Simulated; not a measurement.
# CH₆AlInOS: reading failed and doubtful runs

3 inputs were typed for CH₆AlInOS. Each is run as it stands; the log then has to tell whether the result can be used.

Method: the settings change from run to run; program: unnamed code, Gaussian basis.

## 1. The molecule

An earlier PBE0-D4 in a triple-zeta def2 set relaxation fixed the geometry. In takes a core potential in def2 sets; no spin-orbit term is included.

SMILES `C[S][AlH][O][InH2]`, 11 atoms, charge 0, spin multiplicity 1.

Atoms are counted from 1 here; the program's logs count them from 0.

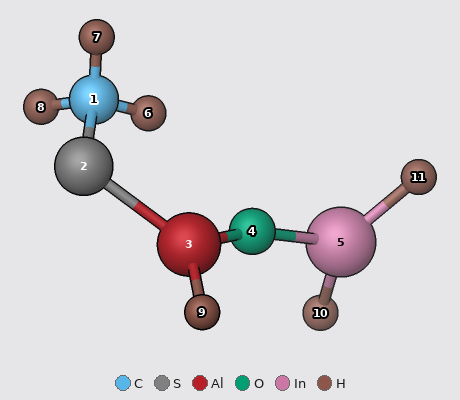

The geometry (carbon blue, sulfur grey, aluminium red, oxygen teal, indium pink, hydrogen brown); atoms are numbered from 1 in the order of the file.

## 2. Try 1

Contents of in.yaml:

```yaml
crystal:
  periodic: [false, false, false]
  atoms:
    - {symbol: C, position_ang: [-0.134848, 0.629296, 1.591143]}
    - {symbol: S, position_ang: [-0.357768, -0.816059, 1.625871]}
    - {symbol: Al, position_ang: [-0.169867, -1.423331, 0.060787]}
    - {symbol: O, position_ang: [0.088705, -0.385158, -0.937014]}
    - {symbol: In, position_ang: [0.352772, 0.415781, -2.063544]}
    - {symbol: H, position_ang: [0.024735, 0.929733, 0.832071]}
    - {symbol: H, position_ang: [0.490270, 0.738166, 2.424628]}
    - {symbol: H, position_ang: [-0.814572, 1.050338, 2.176560]}
    - {symbol: H, position_ang: [-0.242470, -2.760246, -0.271488]}
    - {symbol: H, position_ang: [-0.790288, 0.695639, -2.670741]}
    - {symbol: H, position_ang: [1.801973, 0.645939, -2.274928]}
basis:
  gaussian: {orbitals: x2c-TZVPPall}
hamiltonian: {xc: {name: rPW86-PBE}}
scf: {lower_state_search: full}
output: {forces: true}
```

Command:

```sh
dft run in.yaml --threads 4 --pin off --events-out ev --progress --plain --max-ram 10444MiB
```

Output:

```text
Functional definition: rPW86-PBE
  name "rPW86-PBE"
  cite "Murray, Lee & Langreth, J. Chem. Theory Comput. 5, 2754 (2009) doi:10.1021/ct900365q"
  cite "Perdew, Burke & Ernzerhof, Phys. Rev. Lett. 77, 3865 (1996) doi:10.1103/PhysRevLett.77.3865"
  parent pbe
  exchange = rpw86_x
  correlation = pbe_c
1797 factors; their error is unknown
mean field evaluation 1: about -180708.5075 eV, gradient 1.2e2 eV
mean field evaluation 2: about -180559.6337 eV, gradient 2.7e2 eV
mean field evaluation 4: about -180732.0952 eV, gradient 3.0e1 eV
mean field evaluation 8: about -180733.6674 eV, gradient 2.1e-1 eV
mean field evaluation 16: about -180733.6446 eV, gradient 3.8e-3 eV
mean field -180733.64455404 eV, -6641.8389316968 hartree, gradient 2.8e-5 eV, S^2 0.000000; 0 other end points of the search recorded, 0 dependent functions left out
the calculation of the forces begins
reference -180733.64468684 eV, -6641.8389365771 hartree; 49, 49 occupied and 241, 241 virtual orbitals, 1797 factors
Total energy: -180733.64468684 eV, -6641.8389365771 hartree
Relativity: scalar
Atom 0 at    -0.134848     0.629296     1.591143 Å, force     0.155314     5.669541    15.808208 eV/Å
Atom 1 at    -0.357768    -0.816059     1.625871 Å, force    -5.291554   -10.976872    18.396600 eV/Å
Atom 2 at    -0.169867    -1.423331     0.060787 Å, force    -0.019767   -12.572248    -8.167736 eV/Å
Atom 3 at     0.088705    -0.385158    -0.937014 Å, force    -8.127024   -24.204265    36.613150 eV/Å
Atom 4 at     0.352772     0.415781    -2.063544 Å, force    15.658523    29.255941   -39.971704 eV/Å
Atom 5 at     0.024735     0.929733     0.832071 Å, force     4.026678     8.337765   -16.352506 eV/Å
Atom 6 at     0.490270     0.738166     2.424628 Å, force     3.051556     1.470714     0.468425 eV/Å
Atom 7 at    -0.814572     1.050338     2.176560 Å, force    -4.250402     3.007183     1.242731 eV/Å
Atom 8 at    -0.242470    -2.760246    -0.271488 Å, force    -0.223700    -4.078855    -1.051029 eV/Å
Atom 9 at    -0.790288     0.695639    -2.670741 Å, force   -10.282501     3.010511    -6.019046 eV/Å
Atom 10 at     1.801973     0.645939    -2.274928 Å, force     5.302876     1.080584    -0.967093 eV/Å
Dipole moment:    -0.034384     0.292633     0.315549 e Å
```

Wall time 8 s (4 threads of Intel Xeon at 2.60GHz, shared host); peak memory 0.61 GiB.

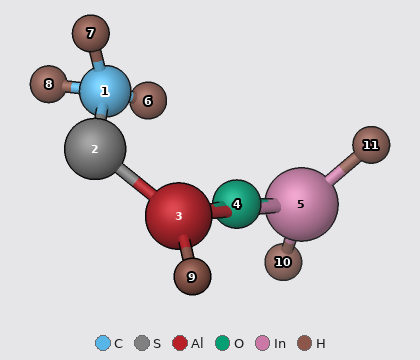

The geometry of this input.

**Diagnosis.** The run converged, but a converged run isn't a right one. The geometry is squeezed well below its size. The shortest distance is 0.83 Å (C1–H6), against 1.09 Å in the relaxed molecule. Its coordinates are also moved off the relaxed structure. Its energy is no property of the relaxed molecule. Cure: use the relaxed coordinates.

## 3. Try 2

Contents of in.yaml:

```yaml
crystal:
  periodic: [false, false, false]
  atoms:
    - {symbol: C, position_ang: [-0.179797, 0.719195, 2.121524]}
    - {symbol: S, position_ang: [-0.408878, -1.088078, 2.167829]}
    - {symbol: Al, position_ang: [-0.194134, -1.626664, 0.069471]}
    - {symbol: O, position_ang: [0.101377, -0.440180, -1.070873]}
    - {symbol: In, position_ang: [0.403168, 0.554375, -2.751391]}
    - {symbol: H, position_ang: [0.028268, 1.062552, 1.109427]}
    - {symbol: H, position_ang: [0.653693, 0.984221, 2.771003]}
    - {symbol: H, position_ang: [-1.086096, 1.200386, 2.487498]}
    - {symbol: Xx, position_ang: [-0.323293, -3.154567, -0.310272]}
    - {symbol: H, position_ang: [-1.053717, 0.927519, -3.560988]}
    - {symbol: H, position_ang: [2.059398, 0.861252, -3.033238]}
basis:
  gaussian: {orbitals: ANO-RCC-VTZP}
hamiltonian: {xc: {name: PBE0-DH}}
```

The command is unchanged.

Output:

```text
Error: YAML parse error: error: line 12 column 16: `Xx` is not an element symbol (H … Og, case-exact)
  --> <input>:12:16
   |
10 |     - {symbol: H, position_ang: [0.653693, 0.984221, 2.771003]}
11 |     - {symbol: H, position_ang: [-1.086096, 1.200386, 2.487498]}
12 |     - {symbol: Xx, position_ang: [-0.323293, -3.154567, -0.310272]}
   |                ^ `Xx` is not an element symbol (H … Og, case-exact)
13 |     - {symbol: H, position_ang: [-1.053717, 0.927519, -3.560988]}
14 |     - {symbol: H, position_ang: [2.059398, 0.861252, -3.033238]}
   |
```

Run time: 0.05 s. Hardware: 4 threads of Intel Xeon at 2.60GHz, shared host.

What is wrong: Refused before any calculation. An element symbol is wrong. To mend it, correct the symbol.

## 4. Try 3

Contents of in.yaml:

```yaml
crystal:
  periodic: [false, false, false]
  atoms:
    - {symbol: C, position_ang: [-0.179797, 0.719195, 2.121524]}
    - {symbol: S, position_ang: [-0.408878, -1.088078, 2.167829]}
    - {symbol: Al, position_ang: [-0.194134, -1.626664, 0.069471]}
    - {symbol: O, position_ang: [0.101377, -0.440180, -1.070873]}
    - {symbol: In, position_ang: [0.403168, 0.554375, -2.751391]}
    - {symbol: H, position_ang: [0.028268, 1.062552, 1.109427]}
    - {symbol: H, position_ang: [0.653693, 0.984221, 2.771003]}
    - {symbol: H, position_ang: [-1.086096, 1.200386, 2.487498]}
    - {symbol: H, position_ang: [-0.323293, -3.154567, -0.310272]}
    - {symbol: H, position_ang: [-1.053717, 0.927519, -3.560988]}
    - {symbol: H, position_ang: [2.059398, 0.861252, -3.033238]}
basis:
  gaussian: {orbitals: def2-SVPD}
hamiltonian: {xc: {name: PBE0}, dispersion: d4}
```

Launched as before.

Output:

```text
Functional definition: PBE0
  name "PBE0"
  cite "Adamo & Barone, J. Chem. Phys. 110, 6158 (1999) doi:10.1063/1.478522"
  cite "Perdew, Burke & Ernzerhof, Phys. Rev. Lett. 77, 3865 (1996) doi:10.1103/PhysRevLett.77.3865"
  parent pbe
  parameter a = 0.25
  parameter kappa = 0.804
  parameter beta = 0.06672455060314922
  exchange = (1 - a)*pbe_x(kappa = kappa, mu = beta*pi^2/3) + a*exact_x
  correlation = pbe_c(beta = beta)
1673 factors; their error is unknown
mean field evaluation 1: about -25761.6759 eV, gradient 7.2e1 eV
mean field evaluation 2: about -25687.5818 eV, gradient 1.7e2 eV
mean field evaluation 4: about -25771.4032 eV, gradient 1.4e1 eV
mean field evaluation 8: about -25771.8777 eV, gradient 2.1e-1 eV
mean field evaluation 16: about -25772.0873 eV, gradient 1.3e-4 eV
mean field -25772.08725994 eV, -947.1067378547 hartree, gradient 3.3e-5 eV, S^2 0.000000; 0 other end points of the search recorded, 0 dependent functions left out
reference -25772.08731536 eV, -947.1067398914 hartree; 35, 35 occupied and 139, 139 virtual orbitals, 1673 factors
Total energy: -25772.31312183 eV, -947.1150381261 hartree
```

Run time: 2 s. Hardware: 4 threads of Intel Xeon at 2.60GHz, shared host; peak memory 0.44 GiB.

The program accepted this input and the run converged.

## 5. Summary

| try | level | ended | cause | time |
| --- | --- | --- | --- | --- |
| 1 | rPW86-PBE/x2c-TZVPPall | converged | the geometry is squeezed well below its size | 8 s |
| 2 | PBE0-DH/ANO-RCC-VTZP | refused | an element symbol is wrong | 0.05 s |
| 3 | PBE0/def2-SVPD | converged |  | 2 s |

2 converged, 1 refused. A refusal costs next to no computing time. The dangerous case is the input that converges on a wrong geometry, charge, spin, basis or grid: often only a look at the input shows it.
